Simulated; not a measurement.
## Run report: MnBr₂, single-point calculation (part 1 of 2)

MnBr₂ (P-3m1, 6 atoms in the cell), computed with DFT LDA+U, spin-orbit coupling, plane waves, PAW, Ueff = 4 eV on Mn atom 1 d; Ueff = 4 eV on Mn atom 4 d.

The structure derives from an entry of the Crystallography Open Database. It belongs to a series of runs on one base structure; here: canted directions held. Figures and captions count atoms from 1; the log counts them from 0 in places.

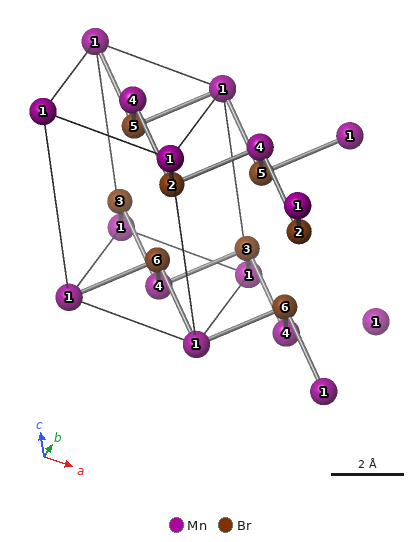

Figure 1. The structure as given in the input (ball-and-stick view of the reduced cell, repeated 2 × 1 × 1, seen slightly off an axis; atoms are numbered from 1 in the order of the input). Near neighbours in the crystal (not all of them lie inside the picture): Mn has 6 Br at 2.69 Å; Br has 3 Mn at 2.69 Å.

## The input
```yaml
crystal:
  lattice:
    - [3.82000143, 0.0, 0.0]
    - [-1.91000071, 3.30821828, 6.19000024]
    - [0.0, 0.0, 12.38000048]
  atoms:
    - { symbol: Mn, position: [0.0, 0.0, 0.0], spin: 5.0, spin_axis: [0.0, 0.0, 1.0] }
    - { symbol: Br, position: [0.3333333333, 0.6666666667, 0.7916666667] }
    - { symbol: Br, position: [0.6666666667, 0.3333333333, 0.2083333334] }
    - { symbol: Mn, position: [0.0, 0.0, 0.5], spin: 5.0, spin_axis: [0.5, 0.0, 0.866025] }
    - { symbol: Br, position: [0.3333333333, 0.6666666667, 0.2916666666] }
    - { symbol: Br, position: [0.6666666667, 0.3333333333, 0.7083333334] }
basis:
  ecutwfc: 420
  ecutrho_ratio: 4
kpoints:
  mp_grid: { grid: [6, 6, 6] }
hamiltonian:
  xc: lda
  hubbard:
    sites:
      - { site: 0, l: d, u_eff: 4.0, starting_ns: [{ occupation_matrix: s0 }] }
      - { site: 3, l: d, u_eff: 4.0, starting_ns: [{ occupation_matrix: s3 }] }
    occupation_matrices:
      s0:
        spinor_matrix:
          - [[0.97, 0.0], [0.0, 0.0], [0.0, 0.0], [0.0, 0.0], [0.0, 0.0], [0.0, 0.0], [0.0, 0.0], [0.0, 0.0], [0.0, 0.0], [0.0, 0.0]]
          - [[0.0, 0.0], [0.97, 0.0], [0.0, 0.0], [0.0, 0.0], [0.0, 0.0], [0.0, 0.0], [0.0, 0.0], [0.0, 0.0], [0.0, 0.0], [0.0, 0.0]]
          - [[0.0, 0.0], [0.0, 0.0], [0.97, 0.0], [0.0, 0.0], [0.0, 0.0], [0.0, 0.0], [0.0, 0.0], [0.0, 0.0], [0.0, 0.0], [0.0, 0.0]]
          - [[0.0, 0.0], [0.0, 0.0], [0.0, 0.0], [0.97, 0.0], [0.0, 0.0], [0.0, 0.0], [0.0, 0.0], [0.0, 0.0], [0.0, 0.0], [0.0, 0.0]]
          - [[0.0, 0.0], [0.0, 0.0], [0.0, 0.0], [0.0, 0.0], [0.97, 0.0], [0.0, 0.0], [0.0, 0.0], [0.0, 0.0], [0.0, 0.0], [0.0, 0.0]]
          - [[0.0, 0.0], [0.0, 0.0], [0.0, 0.0], [0.0, 0.0], [0.0, 0.0], [0.02, 0.0], [0.0, 0.0], [0.0, 0.0], [0.0, 0.0], [0.0, 0.0]]
          - [[0.0, 0.0], [0.0, 0.0], [0.0, 0.0], [0.0, 0.0], [0.0, 0.0], [0.0, 0.0], [0.02, 0.0], [0.0, 0.0], [0.0, 0.0], [0.0, 0.0]]
          - [[0.0, 0.0], [0.0, 0.0], [0.0, 0.0], [0.0, 0.0], [0.0, 0.0], [0.0, 0.0], [0.0, 0.0], [0.02, 0.0], [0.0, 0.0], [0.0, 0.0]]
          - [[0.0, 0.0], [0.0, 0.0], [0.0, 0.0], [0.0, 0.0], [0.0, 0.0], [0.0, 0.0], [0.0, 0.0], [0.0, 0.0], [0.02, 0.0], [0.0, 0.0]]
          - [[0.0, 0.0], [0.0, 0.0], [0.0, 0.0], [0.0, 0.0], [0.0, 0.0], [0.0, 0.0], [0.0, 0.0], [0.0, 0.0], [0.0, 0.0], [0.02, 0.0]]
      s3:
        spinor_matrix:
          - [[0.90636, 0.0], [0.0, 0.0], [0.0, 0.0], [0.0, 0.0], [0.0, 0.0], [0.2375, 0.0], [0.0, 0.0], [0.0, 0.0], [0.0, 0.0], [0.0, 0.0]]
          - [[0.0, 0.0], [0.90636, 0.0], [0.0, 0.0], [0.0, 0.0], [0.0, 0.0], [0.0, 0.0], [0.2375, 0.0], [0.0, 0.0], [0.0, 0.0], [0.0, 0.0]]
          - [[0.0, 0.0], [0.0, 0.0], [0.90636, 0.0], [0.0, 0.0], [0.0, 0.0], [0.0, 0.0], [0.0, 0.0], [0.2375, 0.0], [0.0, 0.0], [0.0, 0.0]]
          - [[0.0, 0.0], [0.0, 0.0], [0.0, 0.0], [0.90636, 0.0], [0.0, 0.0], [0.0, 0.0], [0.0, 0.0], [0.0, 0.0], [0.2375, 0.0], [0.0, 0.0]]
          - [[0.0, 0.0], [0.0, 0.0], [0.0, 0.0], [0.0, 0.0], [0.90636, 0.0], [0.0, 0.0], [0.0, 0.0], [0.0, 0.0], [0.0, 0.0], [0.2375, 0.0]]
          - [[0.2375, 0.0], [0.0, 0.0], [0.0, 0.0], [0.0, 0.0], [0.0, 0.0], [0.08364, 0.0], [0.0, 0.0], [0.0, 0.0], [0.0, 0.0], [0.0, 0.0]]
          - [[0.0, 0.0], [0.2375, 0.0], [0.0, 0.0], [0.0, 0.0], [0.0, 0.0], [0.0, 0.0], [0.08364, 0.0], [0.0, 0.0], [0.0, 0.0], [0.0, 0.0]]
          - [[0.0, 0.0], [0.0, 0.0], [0.2375, 0.0], [0.0, 0.0], [0.0, 0.0], [0.0, 0.0], [0.0, 0.0], [0.08364, 0.0], [0.0, 0.0], [0.0, 0.0]]
          - [[0.0, 0.0], [0.0, 0.0], [0.0, 0.0], [0.2375, 0.0], [0.0, 0.0], [0.0, 0.0], [0.0, 0.0], [0.0, 0.0], [0.08364, 0.0], [0.0, 0.0]]
          - [[0.0, 0.0], [0.0, 0.0], [0.0, 0.0], [0.0, 0.0], [0.2375, 0.0], [0.0, 0.0], [0.0, 0.0], [0.0, 0.0], [0.0, 0.0], [0.08364, 0.0]]
    ns_hold: { iters: 8 }
scf:
  occupations: { method: gaussian, width: 0.05 }
  lower_state_search: "off"
  max_iter: 150
output:
  forces: true
  stress: true
  eigenvalues: true
  populations: true
  hubbard: { sites: [{ site: 0, l: d }, { site: 3, l: d }] }
  write_density: true
  write_potential: true
  elf: true
  volumetric_format: npy
magnetization:
  noncollinear: true
  spin_orbit: true
  spin_locking: { lock_directions: true }
```

Launch command:
```bash
dft run input.yaml --threads 4 --pin off --max-ram 6144MiB --backend cpu --events-out ev --progress --plain --runs-dir out
```

## What the program printed
```
Warning: output.stress: scf.convergence.dr2_threshold = 1e-7 eV (the SCF's general default) is looser than the 6e-10 eV advised for a printed stress (1e-10 eV for each atom of the cell: 6). What an SCF threshold leaves in a stress goes as its square root, and in the free energy as the threshold itself, and one threshold admits the most on a small cell: of the crystals measured, under no hybrid functional and no lock of the moments, on runs that ended without the residual-converged pass, on stresses that held no estimate of that error, the worst erred by over 100 MPa in a component at 1e-7 eV an atom and by under 5 at 1e-10. Set scf.convergence.dr2_threshold to 6e-10 eV or tighter. The threshold is an SCF's pass mark: one that does not reach it within its budget of iterations ends unconverged, or closes short of it on a stop that the run arms, and scf.convergence.dr2_threshold's page says what that costs each kind of run
Warning: output.stress: the lock of the moments that magnetization.spin_locking holds to the close lets an SCF meet its threshold on dr2 anywhere within the lock's freeze window, and the stress can move with the moments there: no threshold on dr2 bounds that. The window is the square root of the freeze energy over magnetization.spin_locking.lambda. Set magnetization.spin_locking.freeze_energy_tol to 1e-7 of magnetization.spin_locking.lambda or tighter (1e-7 eV at magnetization.spin_locking.lambda's default), and hold the SCF's own gates tight with it: the threshold on dr2 and, on a non-collinear run, whose gate on the magnetisation can be let go, scf.convergence.magnetization_residual_energy_tol, under 2e-7 eV over the cell's volume in cubic angstroms (a run under these bars is not thereby shown to hold its stress)
Mn: projections on atomic orbitals take those of the free atom [Ne] 3s2 3p6 3d5 4s2, of charge +0.00 (hamiltonian.pseudopotentials.projection_atoms); the dataset's partial waves leave at most 9.1e-10 of an orbital's norm unspanned inside its sphere
Br: projections on atomic orbitals take those of the free atom [Ar 3d10] 4s2 4p5, of charge +0.00 (hamiltonian.pseudopotentials.projection_atoms); the dataset's partial waves leave at most 2.5e-9 of an orbital's norm unspanned inside its sphere
Engine: dft, x86_64-unknown-linux-gnu
Pseudopotentials: kind: paw_fr
Pseudopotential: Mn, paw_fr, valence charge 15, recommended cutoff 420 eV (normal), Mn.paw#standard-fr
Pseudopotential: Br, paw_fr, valence charge 7, recommended cutoff 420 eV (normal), Br.paw#standard-fr
Functional definition: SPW92
  exchange = slater_x
  correlation = pw_c
Crystal: 6 atoms, lattice volume = 156.451 Å³
Basis set: ecut = 420 eV, 3045 PW (Γ)
Bands: 70, of which v1, the nominal top of the filled ones, is band 58 counted from 1 (57 counted from 0)
Symmetry: 2 space group operations
Magnetic group: BNS 2.4 (UNI 4), of the structure as read, at distance tolerance 5.4e-5 Å
k-points: 112 of 216
Projection manifold: j_resolved (fully-relativistic pseudo-atomic orbitals)
Non-local potential: Mn, projectors of the file, l = 0: 3, l = 1: 4, l = 2: 6, l = 3: 2
Non-local potential: Br, projectors of the file, l = 0: 2, l = 1: 4, l = 2: 4
PAW form: soft (Blöchl's): semilocal exchange-correlation on the pseudo side does not see the compensation charge
PAW frozen core: Mn, regenerated for the run's functional, and the local potential with it (the file was generated under x = pbe(κ = 0.804, μ = 0.2195149727645171), c = pbe(β = 0.06672455060314922))
PAW frozen core: Br, regenerated for the run's functional, and the local potential with it (the file was generated under x = pbe(κ = 0.804, μ = 0.2195149727645171), c = pbe(β = 0.06672455060314922))
PAW one-centre angular grid: Mn, 590 points (default); XC on 64 Gauss nodes
PAW one-centre angular grid: Br, 110 points (default); XC on 64 Gauss nodes
Initial density: superposition of atomic densities (chi_scale 0.1, normalization cell, long waves kept (reshape's long-wave potential 0.18 eV rms))
Starting moments: Σ|m| = 10 μB on 2 of 6 sites
Initial wavefunctions: pseudopotential atomic-orbital guess
Functional: x = slater, c = lda
SCF iter   1: F=-18209.498198 eV  HF=-18473.357378 eV  |F-HF|=2.64e2  |Δ(HF+E_count)|=         —  Δρ=3.49e-1  dr2=2.81e2  dr2_m=2.45e1  ethr=3.10e-3  |M|=2.73e0 ∫|m|=3.49e0 μB  |m|>n=0.0e0 m-floor=0.0e0 τ_xc=2.8e-18  β_m=0.30  ⟨swp⟩=10.1  Hψ=42398  notcnv=0  defer=1
preconditioner: auto → Kerker (q_TF=auto, 2.312 Å⁻¹)  [metal: Δε(μ)=0.001 eV  Ē_g=6.787 eV  σ=0.050 eV  W_gap=0.01  n_scr=38 (ndim 8)  ℏωp=19.2 eV  f_vac=0.022  D(μ)=12.88/eV (n_scr^D=152)]
spin=Noncollinear: Kerker preconditioning applied to the charge; magnetization (m_x, m_y, m_z) channels mix plain (no charge-response kernel on spin).
SCF iter   2: F=-18454.103720 eV  HF=-18464.005521 eV  |F-HF|=9.90e0  |Δ(HF+E_count)|=    9.35e0  Δρ=1.00e-1  dr2=9.81e0  dr2_m=5.94e-1  ethr=3.10e-3  |M|=9.66e0 ∫|m|=9.98e0 μB  |m|>n=0.0e0 m-floor=0.0e0 τ_xc=6.4e-17  β_m=0.27  ⟨swp⟩=7.6  Hψ=23235  notcnv=0  defer=484
preconditioner: auto → Resta (q_TF=auto, 2.312 Å⁻¹)  ε∞=4.9  [insulator: Δε(μ)=2.386 eV  Ē_g=9.761 eV  σ=0.050 eV  W_gap=1.00  n_scr=38 (ndim 8)  ℏωp=19.2 eV  f_vac=0.011  D(μ)=0.00/eV (n_scr^D=0)  ε∞_Penn≈4.9]
spin=Noncollinear: Resta preconditioning applied to the charge; magnetization (m_x, m_y, m_z) channels mix plain (no charge-response kernel on spin).
SCF iter   3: F=-18459.151974 eV  HF=-18461.680416 eV  |F-HF|=2.53e0  |Δ(HF+E_count)|=    2.33e0  Δρ=5.42e-2  dr2=3.22e0  dr2_m=5.58e-1  ethr=3.10e-3  |M|=9.66e0 ∫|m|=9.98e0 μB  |m|>n=0.0e0 m-floor=0.0e0 τ_xc=5.8e-17  β_m=0.52  ⟨swp⟩=5.7  Hψ=19109  notcnv=0  defer=582
SCF iter   4: F=-18461.219906 eV  HF=-18461.259110 eV  |F-HF|=3.92e-2  |Δ(HF+E_count)|=   4.21e-1  Δρ=1.80e-2  dr2=2.35e-1  dr2_m=1.32e-1  ethr=3.10e-3  |M|=9.66e0 ∫|m|=9.98e0 μB  |m|>n=0.0e0 m-floor=0.0e0 τ_xc=5.6e-17  β_m=0.68  ⟨swp⟩=4.4  Hψ=17123  notcnv=0  defer=618
SCF iter   5: F=-18461.268932 eV  HF=-18461.338529 eV  |F-HF|=6.96e-2  |Δ(HF+E_count)|=   7.94e-2  Δρ=6.68e-3  dr2=8.60e-2  dr2_m=9.66e-3  ethr=4.05e-4  |M|=9.65e0 ∫|m|=9.99e0 μB  |m|>n=0.0e0 m-floor=0.0e0 τ_xc=5.5e-17  β_m=0.80  ⟨swp⟩=4.1  Hψ=13746  notcnv=0  defer=616
SCF iter   6: F=-18461.302827 eV  HF=-18461.325978 eV  |F-HF|=2.32e-2  |Δ(HF+E_count)|=   1.26e-2  Δρ=3.62e-3  dr2=2.65e-2  dr2_m=5.13e-3  ethr=1.48e-4  |M|=9.66e0 ∫|m|=9.99e0 μB  |m|>n=0.0e0 m-floor=0.0e0 τ_xc=5.6e-17  β_m=0.86  ⟨swp⟩=4.3  Hψ=12394  notcnv=0  defer=614
SCF iter   7: F=-18461.312086 eV  HF=-18461.322320 eV  |F-HF|=1.02e-2  |Δ(HF+E_count)|=   3.66e-3  Δρ=2.22e-3  dr2=1.14e-2  dr2_m=2.45e-3  ethr=4.56e-5  |M|=9.65e0 ∫|m|=9.99e0 μB  |m|>n=0.0e0 m-floor=0.0e0 τ_xc=5.6e-17  β_m=0.81  ⟨swp⟩=2.7  Hψ=8518  notcnv=0  defer=611
SCF iter   8: F=-18461.315462 eV  HF=-18461.321139 eV  |F-HF|=5.68e-3  |Δ(HF+E_count)|=   1.18e-3  Δρ=1.97e-3  dr2=6.33e-3  dr2_m=1.50e-3  ethr=1.96e-5  |M|=9.66e0 ∫|m|=9.99e0 μB  |m|>n=0.0e0 m-floor=0.0e0 τ_xc=5.4e-17  β_m=0.74  ⟨swp⟩=1.6  Hψ=8307  notcnv=0  defer=611
SCF iter   9: F=-18461.318430 eV  HF=-18461.320114 eV  |F-HF|=1.68e-3  |Δ(HF+E_count)|=   1.02e-3  Δρ=1.01e-3  dr2=1.91e-3  dr2_m=4.45e-4  ethr=1.09e-5  |M|=9.65e0 ∫|m|=9.99e0 μB  |m|>n=0.0e0 m-floor=0.0e0 τ_xc=5.5e-17  β_m=0.74  ⟨swp⟩=2.4  Hψ=10489  notcnv=0  defer=610
Mixer restart at iter 9: flushing history
SCF iter  10: F=-18461.384768 eV  HF=-18461.320286 eV  |F-HF|=6.45e-2  |Δ(HF+E_count)|=         —  Δρ=2.49e-4  dr2=5.59e-5  dr2_m=2.45e-5  ethr=3.30e-6  |M|=9.65e0 ∫|m|=9.99e0 μB  |m|>n=0.0e0 m-floor=0.0e0 τ_xc=5.5e-17  β_m=0.74  ⟨swp⟩=2.3  Hψ=11973  notcnv=0  defer=614
SCF iter  11: F=-18461.388983 eV  HF=-18461.383313 eV  |F-HF|=5.67e-3  |Δ(HF+E_count)|=   6.30e-2  Δρ=8.01e-4  dr2=1.78e-3  dr2_m=2.67e-4  ethr=9.63e-8  |M|=9.65e0 ∫|m|=9.98e0 μB  |m|>n=0.0e0 m-floor=0.0e0 τ_xc=5.6e-17  β_m=0.87  ⟨swp⟩=6.2  Hψ=22766  notcnv=0  defer=623
SCF iter  12: F=-18461.389986 eV  HF=-18461.390808 eV  |F-HF|=8.22e-4  |Δ(HF+E_count)|=   7.50e-3  Δρ=9.17e-4  dr2=7.59e-4  dr2_m=2.04e-4  ethr=9.63e-8  |M|=9.65e0 ∫|m|=9.98e0 μB  |m|>n=0.0e0 m-floor=0.0e0 τ_xc=5.6e-17  β_m=0.82  ⟨swp⟩=5.1  Hψ=23179  notcnv=0  defer=643
SCF iter  13: F=-18461.390468 eV  HF=-18461.390630 eV  |F-HF|=1.61e-4  |Δ(HF+E_count)|=   1.78e-4  Δρ=3.34e-4  dr2=1.74e-4  dr2_m=9.74e-6  ethr=9.63e-8  |M|=9.65e0 ∫|m|=9.98e0 μB  |m|>n=0.0e0 m-floor=0.0e0 τ_xc=5.4e-17  β_m=0.77  ⟨swp⟩=3.5  Hψ=18050  notcnv=0  defer=624
SCF iter  14: F=-18461.390623 eV  HF=-18461.390618 eV  |F-HF|=4.41e-6  |Δ(HF+E_count)|=   1.14e-5  Δρ=5.33e-5  dr2=9.17e-6  dr2_m=1.67e-6  ethr=9.63e-8  |M|=9.65e0 ∫|m|=9.98e0 μB  |m|>n=0.0e0 m-floor=0.0e0 τ_xc=5.5e-17  β_m=0.89  ⟨swp⟩=2.8  Hψ=14872  notcnv=0  defer=619
SCF iter  15: F=-18461.390641 eV  HF=-18461.390640 eV  |F-HF|=1.19e-6  |Δ(HF+E_count)|=   2.16e-5  Δρ=3.33e-5  dr2=1.17e-6  dr2_m=3.50e-7  ethr=1.58e-8  |M|=9.65e0 ∫|m|=9.98e0 μB  |m|>n=0.0e0 m-floor=0.0e0 τ_xc=5.5e-17  β_m=0.94  ⟨swp⟩=2.3  Hψ=11495  notcnv=0  defer=619
SCF iter  16: F=-18461.390645 eV  HF=-18461.390645 eV  |F-HF|=2.86e-7  |Δ(HF+E_count)|=   5.05e-6  Δρ=2.88e-5  dr2=8.80e-8  dr2_m=3.68e-7  ethr=1.72e-10  |M|=9.65e0 ∫|m|=9.98e0 μB  |m|>n=0.0e0 m-floor=0.0e0 τ_xc=5.4e-17  β_m=0.95  ⟨swp⟩=17.4  Hψ=79809  notcnv=0
SCF iter  17: F=-18461.390645 eV  HF=-18461.390645 eV  |F-HF|=7.46e-8  |Δ(HF+E_count)|=   4.73e-7  Δρ=1.85e-5  dr2=3.79e-8  dr2_m=1.50e-7  ethr=1.52e-10  |M|=9.65e0 ∫|m|=9.98e0 μB  |m|>n=0.0e0 m-floor=0.0e0 τ_xc=5.4e-17  β_m=0.87  ⟨swp⟩=9.9  Hψ=55812  notcnv=0
SCF iter  18: F=-18461.390646 eV  HF=-18461.390645 eV  |F-HF|=7.83e-9  |Δ(HF+E_count)|=   8.47e-8  Δρ=2.84e-6  dr2=8.95e-9  dr2_m=3.46e-9  ethr=6.54e-11  |M|=9.65e0 ∫|m|=9.98e0 μB  |m|>n=0.0e0 m-floor=0.0e0 τ_xc=5.5e-17  ⟨swp⟩=11.1  Hψ=57452  notcnv=0
SCF 1 converged in 18 iterations: F = -18461.390646 eV  dr2 = 8.95e-9
  greatest PAW one-centre occupation: 1.001 electrons in one spin orbital (limit 2), on the Mn atom at site 3 (counted from 0), in its partial waves of l = 1
```

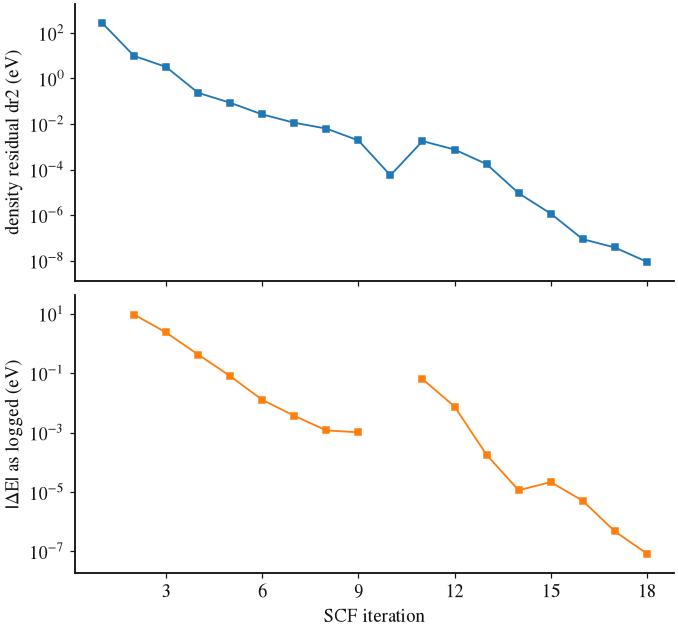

Figure 2. Convergence of the self-consistent field: density residual dr2 and size of the energy change against the SCF iteration. The residual comes down, with one marked jump up, by a factor of about 30, at step 11.

The run behind this (6 atoms in its input) took 88 s on 4 threads of AMD EPYC 9R45 (Zen 5), with a peak memory of 3.4 GiB. The host was shared, and the program was a development build.
